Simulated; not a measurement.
**V_Ba in BaSnF6 (R-3), charge −2**

Wanted: the geometry of V_Ba at charge −2 in BaSnF6 (R-3), and the states that it brings. We take a cell of 64 host atoms with 1 Ba taken out.

Calculated with an electronic-structure code; plane-wave PAW DFT, PBEsol; relaxation and single points of a defect supercell at fixed charge in a uniform background.

### 1. The structure

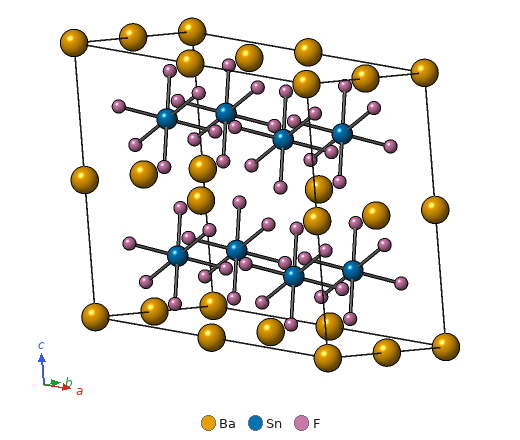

The starting structure, seen slightly off an axis (barium orange, tin blue, fluorine pink). Some periodic images of atoms are drawn too.

The cell holds 63 atoms: 7 Ba, 8 Sn and 48 F. Its edges and angles: a = 9.874 Å, b = 9.874 Å, c = 9.874 Å, α = 97.5°, β = 97.5°, γ = 97.5°. It derives from BaSnF6 (space group R-3). Nearest the centre at fractional (0.500, 0.500, 0.500): F28 at 2.79 Å, F15 at 2.79 Å, F21 at 2.79 Å, F38 at 2.79 Å, F48 at 2.79 Å, F51 at 2.79 Å, F58 at 2.90 Å, F63 at 2.90 Å. The cell carries charge −2.

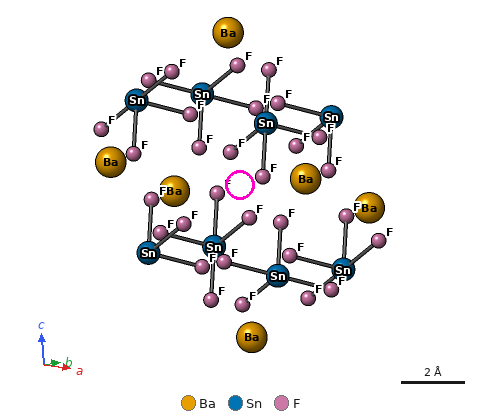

The atoms within 5 Å of the centre. A ring marks the centre wherever it is empty.

Known beforehand: the electronic dielectric constant, (2.44, 2.44, 2.55), and the static one, (10.54, 10.54, 10.08), from a response run on this crystal (DFPT, PBEsol) at that run's own cell.

The cell's shortest repeat is 9.9 Å.

### 2. Relaxation, PBEsol

Random displacements of about 0.05 Å break the site symmetry at the start, so that the relaxation can reach a distorted minimum if there is one. Forces are taken at one point at (¼, ¼, ¼). The cell holds 2 electrons more than the neutral one, with a uniform background that keeps it neutral on the whole.

qm2.relax/input.yaml

```yaml
crystal:
  lattice:
    - [7.42103056, 4.28453396, 4.90544126]
    - [-7.42103056, 4.28453396, 4.90544126]
    - [0.0, -8.56906801, 4.90544117]
  atoms:
    - { symbol: Ba, position: [0.0, 0.0, 0.0] }
    - { symbol: Sn, position: [0.25, 0.25, 0.25] }
    - { symbol: F, position: [0.12931009, 0.08510927, 0.28427489] }
    - { symbol: F, position: [0.28427489, 0.12931009, 0.08510927] }
    - { symbol: F, position: [0.41489073, 0.21572511, 0.37068991] }
    - { symbol: F, position: [0.21572511, 0.37068991, 0.41489073] }
    - { symbol: F, position: [0.37068991, 0.41489073, 0.21572511] }
    - { symbol: F, position: [0.08510927, 0.28427489, 0.12931009] }
    - { symbol: Ba, position: [0.0, 0.0, 0.5] }
    - { symbol: Sn, position: [0.25, 0.25, 0.75] }
    - { symbol: F, position: [0.12931009, 0.08510927, 0.78427489] }
    - { symbol: F, position: [0.28427489, 0.12931009, 0.58510927] }
    - { symbol: F, position: [0.41489073, 0.21572511, 0.87068991] }
    - { symbol: F, position: [0.21572511, 0.37068991, 0.91489073] }
    - { symbol: F, position: [0.37068991, 0.41489073, 0.71572511] }
    - { symbol: F, position: [0.08510927, 0.28427489, 0.62931009] }
    - { symbol: Ba, position: [0.0, 0.5, 0.0] }
    - { symbol: Sn, position: [0.25, 0.75, 0.25] }
    - { symbol: F, position: [0.12931009, 0.58510927, 0.28427489] }
    - { symbol: F, position: [0.28427489, 0.62931009, 0.08510927] }
    - { symbol: F, position: [0.41489073, 0.71572511, 0.37068991] }
    - { symbol: F, position: [0.21572511, 0.87068991, 0.41489073] }
    - { symbol: F, position: [0.37068991, 0.91489073, 0.21572511] }
    - { symbol: F, position: [0.08510927, 0.78427489, 0.12931009] }
    - { symbol: Ba, position: [0.0, 0.5, 0.5] }
    - { symbol: Sn, position: [0.25, 0.75, 0.75] }
    - { symbol: F, position: [0.12931009, 0.58510927, 0.78427489] }
    - { symbol: F, position: [0.28427489, 0.62931009, 0.58510927] }
    - { symbol: F, position: [0.41489073, 0.71572511, 0.87068991] }
    - { symbol: F, position: [0.21572511, 0.87068991, 0.91489073] }
    - { symbol: F, position: [0.37068991, 0.91489073, 0.71572511] }
    - { symbol: F, position: [0.08510927, 0.78427489, 0.62931009] }
    - { symbol: Ba, position: [0.5, 0.0, 0.0] }
    - { symbol: Sn, position: [0.75, 0.25, 0.25] }
    - { symbol: F, position: [0.62931009, 0.08510927, 0.28427489] }
    - { symbol: F, position: [0.78427489, 0.12931009, 0.08510927] }
    - { symbol: F, position: [0.91489073, 0.21572511, 0.37068991] }
    - { symbol: F, position: [0.71572511, 0.37068991, 0.41489073] }
    - { symbol: F, position: [0.87068991, 0.41489073, 0.21572511] }
    - { symbol: F, position: [0.58510927, 0.28427489, 0.12931009] }
    - { symbol: Ba, position: [0.5, 0.0, 0.5] }
    - { symbol: Sn, position: [0.75, 0.25, 0.75] }
    - { symbol: F, position: [0.62931009, 0.08510927, 0.78427489] }
    - { symbol: F, position: [0.78427489, 0.12931009, 0.58510927] }
    - { symbol: F, position: [0.91489073, 0.21572511, 0.87068991] }
    - { symbol: F, position: [0.71572511, 0.37068991, 0.91489073] }
    - { symbol: F, position: [0.87068991, 0.41489073, 0.71572511] }
    - { symbol: F, position: [0.58510927, 0.28427489, 0.62931009] }
    - { symbol: Ba, position: [0.5, 0.5, 0.0] }
    - { symbol: Sn, position: [0.75, 0.75, 0.25] }
    - { symbol: F, position: [0.62931009, 0.58510927, 0.28427489] }
    - { symbol: F, position: [0.78427489, 0.62931009, 0.08510927] }
    - { symbol: F, position: [0.91489073, 0.71572511, 0.37068991] }
    - { symbol: F, position: [0.71572511, 0.87068991, 0.41489073] }
    - { symbol: F, position: [0.87068991, 0.91489073, 0.21572511] }
    - { symbol: F, position: [0.58510927, 0.78427489, 0.12931009] }
    - { symbol: Sn, position: [0.75, 0.75, 0.75] }
    - { symbol: F, position: [0.62931009, 0.58510927, 0.78427489] }
    - { symbol: F, position: [0.78427489, 0.62931009, 0.58510927] }
    - { symbol: F, position: [0.91489073, 0.71572511, 0.87068991] }
    - { symbol: F, position: [0.71572511, 0.87068991, 0.91489073] }
    - { symbol: F, position: [0.87068991, 0.91489073, 0.71572511] }
    - { symbol: F, position: [0.58510927, 0.78427489, 0.62931009] }
  host:
    repeats: [2, 2, 2]
    atoms:
      - { symbol: Ba, position: [0.0, 0.0, 0.0] }
      - { symbol: Sn, position: [0.5, 0.5, 0.5] }
      # ... 6 more atoms of the perfect host
total_charge: -2
basis:
  ecutwfc: 420
  xc_grid: 2
hamiltonian:
  xc: pbesol
kpoints:
  mp_grid: { grid: [1, 1, 1], shift: [0.25, 0.25, 0.25] }
scf:
  occupations: { method: fixed }
  max_iter: 80
output:
  forces: true
  charged_corrections:
    epsilon: [2.44, 2.44, 2.55]
    static_epsilon: [10.54, 10.54, 10.08]
    defect_position: [0.5, 0.5, 0.5]
relax:
  f_tol: 0.02
  max_steps: 80
  random_displacement: { amplitude: 0.05, seed: 8065 }
checkpoint:
  write: "../qm2.relax.run"
  compress: false
  write_wavefunctions: true
  write_every: 100000
```

The run is started by

```console
> dft run input.yaml --threads 4 --pin off --max-ram 14131MiB --backend cpu --events-out ev --progress --plain --runs-dir out
```

Numbers of over 12 decimals in the logs are rounded to 6 here.

What it wrote:

```text
[... repeated set-up lines and file paths are left out, and long positions are rounded to six places ...]
Engine: dft, aarch64-unknown-linux-gnu
Pseudopotentials: kind: paw
Pseudopotential: Ba, paw, valence charge 10, recommended cutoff 420 eV (normal), Ba.paw
Pseudopotential: Sn, paw, valence charge 14, recommended cutoff 420 eV (normal), Sn.paw
Pseudopotential: F, paw, valence charge 7, recommended cutoff 420 eV (normal), F.paw
Functional definition: PBEsol
  exchange = pbesol_x
  correlation = pbesol_c
Crystal: 63 atoms, lattice volume = 935.830 Å³
Basis set: ecut = 420 eV, 18341 PW (Γ), exchange–correlation on 144×144×144 points (8 copies of the dense FFT grid, shifted against one another)
Bands: 323, of which v1, the nominal top of the filled ones, is band 260 counted from 1 (259 counted from 0)
Symmetry: 1 space group operations
k-points: 1
Non-local potential: Ba, projectors of the file, l = 0: 3, l = 1: 2, l = 2: 2, l = 3: 2
Non-local potential: Sn, projectors of the file, l = 0: 2, l = 1: 2, l = 2: 2, l = 3: 2
Non-local potential: F, projectors of the file, l = 0: 2, l = 1: 2, l = 2: 1
PAW form: soft (Blöchl's): semilocal exchange-correlation on the pseudo side does not see the compensation charge
PAW frozen core: Ba, regenerated for the run's functional, and the local potential with it (the file was generated under x = pbe(κ = 0.804, μ = 0.219515), c = pbe(β = 0.066725))
PAW frozen core: Sn, regenerated for the run's functional, and the local potential with it (the file was generated under x = pbe(κ = 0.804, μ = 0.219515), c = pbe(β = 0.066725))
PAW frozen core: F, regenerated for the run's functional, and the local potential with it (the file was generated under x = pbe(κ = 0.804, μ = 0.219515), c = pbe(β = 0.066725))
PAW one-centre angular grid: Ba, 194 points (default); XC on 64 Gauss nodes
PAW one-centre angular grid: Sn, 590 points (default); XC on 64 Gauss nodes
PAW one-centre angular grid: F, 110 points (default); XC on 64 Gauss nodes
Initial density: superposition of atomic densities (neutral atoms scaled as one to the charged cell's electrons: chi_scale 0, normalization atom), corrected by the library's trained network
Initial wavefunctions: pseudopotential atomic-orbital guess
Functional: x = pbesol(κ = 0.804, μ = 0.123457), c = pbesol(β = 0.046)
SCF iter   1: F=—  HF=-127100.158209 eV  |F-HF|=—  |Δ(HF+E_count)|=         —  Δρ=2.36e-2  dr2=3.16e0  ethr=1.77e-3  ⟨swp⟩=5.0  Hψ=1095  notcnv=0  defer=59
preconditioner: auto → Resta (q_TF=auto, 2.474 Å⁻¹)  ε∞=3.3  [insulator: Δε(μ)=4.837 eV  Ē_g=18.199 eV  n_scr=224 (ndim 8)  ℏωp=27.7 eV  f_vac=0.094  ε∞_Penn≈3.3]
SCF iter   2: F=—  HF=-127099.191193 eV  |F-HF|=—  |Δ(HF+E_count)|=   9.67e-1  Δρ=4.16e-3  dr2=1.17e-1  ethr=6.08e-4  ⟨swp⟩=2.0  Hψ=497  notcnv=0  defer=57
SCF iter   3: F=—  HF=-127099.171549 eV  |F-HF|=—  |Δ(HF+E_count)|=   1.96e-2  Δρ=1.67e-3  dr2=3.19e-2  ethr=2.25e-5  ⟨swp⟩=2.0  Hψ=475  notcnv=0  defer=61
SCF iter   4: F=—  HF=-127099.170393 eV  |F-HF|=—  |Δ(HF+E_count)|=   1.16e-3  Δρ=6.75e-4  dr2=4.45e-3  ethr=6.14e-6  ⟨swp⟩=2.0  Hψ=466  notcnv=0  defer=61
SCF iter   5: F=—  HF=-127099.170926 eV  |F-HF|=—  |Δ(HF+E_count)|=   5.33e-4  Δρ=2.51e-4  dr2=4.50e-4  ethr=8.57e-7  ⟨swp⟩=2.0  Hψ=485  notcnv=0  defer=61
SCF iter   6: F=—  HF=-127099.170946 eV  |F-HF|=—  |Δ(HF+E_count)|=   2.02e-5  Δρ=7.17e-5  dr2=4.91e-5  ethr=8.65e-8  ⟨swp⟩=2.0  Hψ=520  notcnv=0  defer=61
SCF iter   7: F=-127099.170978 eV  HF=-127099.170981 eV  |F-HF|=2.85e-6  |Δ(HF+E_count)|=   3.54e-5  Δρ=2.86e-5  dr2=5.63e-6  ethr=1.92e-9  ⟨swp⟩=5.0  Hψ=1242  notcnv=0
SCF 1 converged in 7 iterations: F = -127099.170978 eV  dr2 = 5.63e-6
  greatest PAW one-centre occupation: 0.998 electrons in one spin orbital (limit 2), on the Sn atom at site 17 (counted from 0), in its partial waves of l = 2
relax step   1: F+E_penalty+E_count = -127099.17097832 eV  Δ(F+E_penalty+E_count) = +0.000e0 eV  max|allowed force component| = 2.575e0 eV/Å  Δτ_max = 0.0000 Å  (7 SCF iters, dr2 threshold 1.00e-5 eV, accepted)
[... the SCF cycles and remarks between the steps are left out from here to the last step ...]
relax step   2: F+E_penalty+E_count = -127100.89881887 eV  Δ(F+E_penalty+E_count) = -1.728e0 eV  max|allowed force component| = 6.394e-1 eV/Å  Δτ_max = 0.1946 Å  (7 SCF iters, dr2 threshold 1.00e-4 eV, accepted)
relax step   3: F+E_penalty+E_count = -127101.11072613 eV  Δ(F+E_penalty+E_count) = -2.119e-1 eV  max|allowed force component| = 4.157e-1 eV/Å  Δτ_max = 0.1575 Å  (7 SCF iters, dr2 threshold 2.56e-5 eV, accepted)
relax step   4: F+E_penalty+E_count = -127101.17951053 eV  Δ(F+E_penalty+E_count) = -6.878e-2 eV  max|allowed force component| = 3.760e-2 eV/Å  Δτ_max = 0.0663 Å  (6 SCF iters, dr2 threshold 1.08e-5 eV, accepted)
SCF iter   1: F=—  HF=-127101.181973 eV  |F-HF|=—  |Δ(HF+E_count)|=         —  Δρ=1.26e-3  dr2=5.38e-3  ethr=9.33e-6  ⟨swp⟩=5.0  Hψ=694  notcnv=0  defer=60
SCF iter   2: F=—  HF=-127101.180315 eV  |F-HF|=—  |Δ(HF+E_count)|=   1.66e-3  Δρ=5.55e-4  dr2=9.03e-4  ethr=1.03e-6  ⟨swp⟩=3.0  Hψ=673  notcnv=0  defer=60
SCF iter   3: F=—  HF=-127101.180134 eV  |F-HF|=—  |Δ(HF+E_count)|=   1.81e-4  Δρ=1.33e-4  dr2=8.36e-5  ethr=1.74e-7  ⟨swp⟩=3.0  Hψ=518  notcnv=0  defer=57
SCF iter   4: F=—  HF=-127101.180537 eV  |F-HF|=—  |Δ(HF+E_count)|=   4.04e-4  Δρ=4.90e-5  dr2=1.41e-5  ethr=1.61e-8  ⟨swp⟩=2.0  Hψ=505  notcnv=0  defer=55
SCF iter   5: F=—  HF=-127101.180538 eV  |F-HF|=—  |Δ(HF+E_count)|=   6.08e-7  Δρ=1.25e-5  dr2=1.65e-6  ethr=2.71e-9  ⟨swp⟩=2.0  Hψ=406  notcnv=0  defer=55
SCF iter   6: F=—  HF=-127101.180538 eV  |F-HF|=—  |Δ(HF+E_count)|=   1.82e-7  Δρ=6.25e-6  dr2=2.48e-7  ethr=3.18e-10  ⟨swp⟩=2.0  Hψ=509  notcnv=0  defer=55
SCF iter   7: F=-127101.180538 eV  HF=-127101.180538 eV  |F-HF|=8.59e-9  |Δ(HF+E_count)|=   1.55e-8  Δρ=2.06e-6  dr2=2.85e-8  ethr=1.92e-11  ⟨swp⟩=5.0  Hψ=1105  notcnv=0
SCF 5 converged in 7 iterations: F = -127101.180538 eV  dr2 = 2.85e-8
relax step   5: F+E_penalty+E_count = -127101.18053824 eV  Δ(F+E_penalty+E_count) = -1.028e-3 eV  max|allowed force component| = 2.184e-3 eV/Å  Δτ_max = 0.0085 Å  (7 SCF iters, accepted)
NSCF: frozen V_eff on 1 k-points
the band table was solved once a step of the walk had ended and its energy, with any forces and stress, was formed, with the checks that follow a solve (1471 applications of the Hamiltonian). They found nothing against the state; [...]
SCF converged after 7 iterations
Free energy (F): -127101.180538 eV
Harris-Foulkes:  -127101.180538 eV  (|F-HF|=8.59e-9)
Internal energy: -127101.180538 eV  (E = F + TS)
E sigma→0 (E₀):  -127101.180538 eV
Fermi energy:    2.785841 eV
--- Per-component energies (eV) ---
  E_band       = -3053.832711
  E_kinetic    = 12607.600362
  E_local      = -42076.355721  (includes V_loc(G=0)·N_el)
  E_nonlocal   = 3735.185715
  E_hartree    = 17839.143608
  E_xc         = -7960.863078
  E_vxc        = -6579.575130  (∫ρ·V_xc dr)
  E_paw        = -77905.697334  (= ΣΔE_a)
  E_vpaw       = -6419.070317  (= ΣTr[D̂ρ^β])
  E_aug_tail   = 0.097337  (compensation charges beyond the density's cutoff)
  E_ewald      = -33345.667423
  E_core_change = 5.375997  (= ΣΔE_core)
  E_smearing   = -0.000000  (= −TS)
  E_closure    = -0.000000  (closes the sum)
  E_deformation_potential = -27.290526  (in the stress; not in F)
  Σ components = -127101.180538   (vs F -127101.180538, Δ=0.00e0)
--- Forces (eV/Å), atoms counted from 1 ---
  atom   1  Ba     0.00029157    -0.00066163     0.00006551
  atom   2  Sn     0.00020859     0.00023206    -0.00139470
  [... 4 atoms left out ...]
  atom   7  F     -0.00027870    -0.00034344     0.00035079
  [... 7 atoms left out ...]
  atom  15  F      0.00056077     0.00057417    -0.00102543
  [... 5 atoms left out ...]
  atom  21  F     -0.00006480    -0.00064121    -0.00048172
  [... 6 atoms left out ...]
  atom  28  F     -0.00024149     0.00011352     0.00054397
  [... 9 atoms left out ...]
  atom  38  F     -0.00009309    -0.00075117    -0.00077873
  [... 9 atoms left out ...]
  atom  48  F      0.00013953     0.00071336     0.00051293
  [... 2 atoms left out ...]
  atom  51  F      0.00011028    -0.00078219    -0.00098569
  [... 6 atoms left out ...]
  atom  58  F     -0.00033421     0.00115772    -0.00039278
  atom  59  F     -0.00067341     0.00042813     0.00083572
  [... 3 atoms left out ...]
  atom  63  F     -0.00037463    -0.00070489     0.00020358
  max |Σ_I F_I| component: 4.21e-5 eV/Å
--- Charged-cell corrections in eV (Makov–Payne, q = -2.000 e, ε = [10.540, 10.540, 10.080]) ---
  F (periodic)     = -127101.180538  (uncorrected; the corrections below are reported, never added to it)
  E_corr1          = +0.806604  (monopole, q²α_M/2ε̄L, of the cell on which ε is isotropic)
  F Makov-Payne    = -127100.373934  (F + E_corr1; no measured alignment; for a localised charge, not one spread in a band: unchecked)
  no potential alignment in this run, which stands beside a crystal: run the host's input off dft write-host-input, and read the two finished runs by dft place-levels (neither reads a slab, a wire or a sheet, whose cell leaves a vacuum)
--- Band table (eV) ---
  k-point 0: bands = ["-20.4106", "-20.4032", "-20.4031", "-20.2724", [... 315 left out ...] "14.5890", "14.6047", "14.6054", "14.7998"]
--- Relaxed structure (5 steps of the walk, 5 accepted, 0 SCFs on fresh bases) ---
  F+E_penalty+E_count = -127101.18053824 eV   max|allowed force component| = 2.184e-3 eV/Å
  atoms:
    - { symbol: Ba, position: [-0.000158, -3.893283435711707e-6, -0.000450] }
    - { symbol: Sn, position: [0.249143, 0.249263, 0.248876] }
    [... 4 atoms left out ...]
    - { symbol: F, position: [0.358968, 0.406501, 0.193388] }
    [... 7 atoms left out ...]
    - { symbol: F, position: [0.368118, 0.421716, 0.732587] }
    [... 5 atoms left out ...]
    - { symbol: F, position: [0.421543, 0.732937, 0.367729] }
    [... 6 atoms left out ...]
    - { symbol: F, position: [0.267204, 0.631786, 0.578068] }
    [... 9 atoms left out ...]
    - { symbol: F, position: [0.732815, 0.368342, 0.421174] }
    [... 9 atoms left out ...]
    - { symbol: F, position: [0.578393, 0.267303, 0.631397] }
    [... 2 atoms left out ...]
    - { symbol: F, position: [0.631680, 0.578587, 0.266899] }
    [... 6 atoms left out ...]
    - { symbol: F, position: [0.640698, 0.593444, 0.805844] }
    - { symbol: F, position: [0.805998, 0.640676, 0.593087] }
    [... 3 atoms left out ...]
    - { symbol: F, position: [0.593370, 0.806053, 0.640358] }
```

Elapsed: 75 s, on 4 threads of Arm Neoverse V2, shared host; peak memory 2 GiB; 4.7 min of CPU time.

Relaxation path:

```csv
step,energy less that of the first step (eV),largest force component (eV/Å)
1,0.0000,2.5750
2,-1.7278,0.6394
3,-1.9397,0.4157
4,-2.0085,0.0376
5,-2.0096,0.0022
```

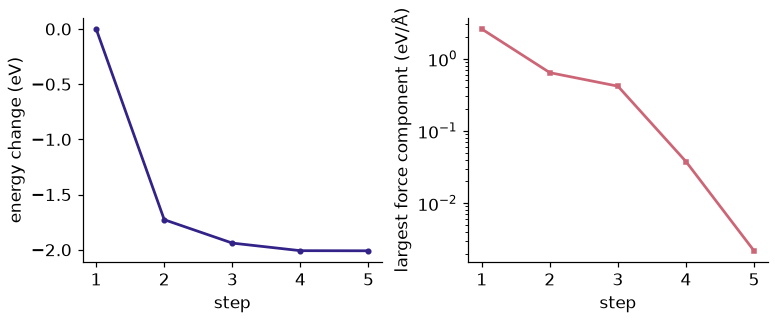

Energy and largest force along the relaxation.

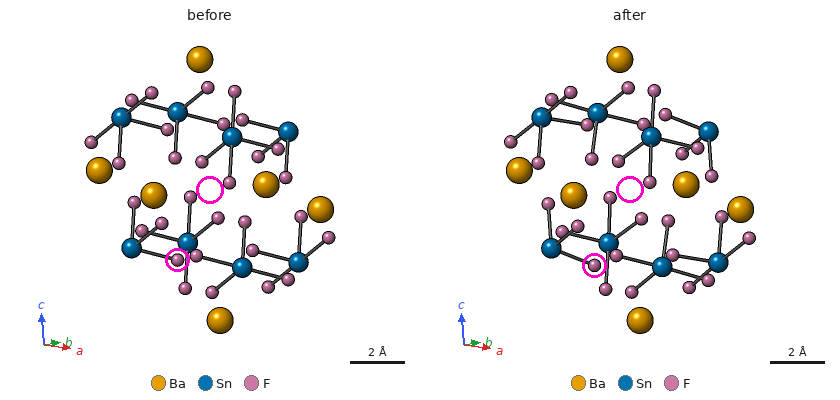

Before and after: the atoms that start within 5 Å of the centre. F7, which moves most, is ringed if it is among them. A ring with no atom in it marks the empty centre.

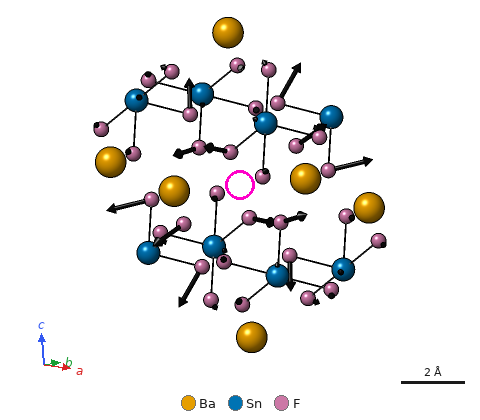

Displacements in the relaxation from the typed sites near the centre, exaggerated, the mean shift taken out; the longest in the cell stands for 0.23 Å. A ring marks the centre wherever it is empty.

The atoms that moved most (Å, from the sites as typed, ahead of the random displacement, the mean shift of all atoms taken out):

```csv
atom,dx,dy,dz,length
F7,-0.024,0.102,-0.206,0.231
F6,-0.077,-0.071,-0.206,0.231
F5,0.100,-0.031,-0.206,0.231
F58,0.024,-0.103,0.205,0.231
F59,0.078,0.070,0.204,0.229
F63,-0.099,0.031,0.204,0.229
F15,-0.069,-0.129,0.106,0.181
F21,-0.077,0.125,0.105,0.180
```

The largest force component ends at 0.0022 eV/Å, within the tolerance of 0.02 eV/Å. The energy fell by 2.01 eV, counted from the randomly displaced start.

The atoms nearest to the centre after the run:

```csv
atom,distance (Å)
F48,2.922
F15,2.923
F28,2.923
F38,2.925
F51,2.927
F21,2.928
F58,3.123
F63,3.124
F59,3.124
F5,3.128
F6,3.129
F7,3.131
```

(Continued in part 2 of 2.)

[Logs are printed without paths, hosts, clocks, repeated set-up lines and the standing remarks that a program may print on its own settings, such as how far it seeks lower states.]

[Hosts, paths, dates, database ids (printed as entryN), source tags and the programs' standing remarks are cut or masked in the printed files.]

[A defect's name tells the site on which it was built; relaxed atoms can leave that site.]

[For some hosts the program warned that the k-mesh of the response run may be too coarse for force constants and the static dielectric constant; such warnings are not shown here.]
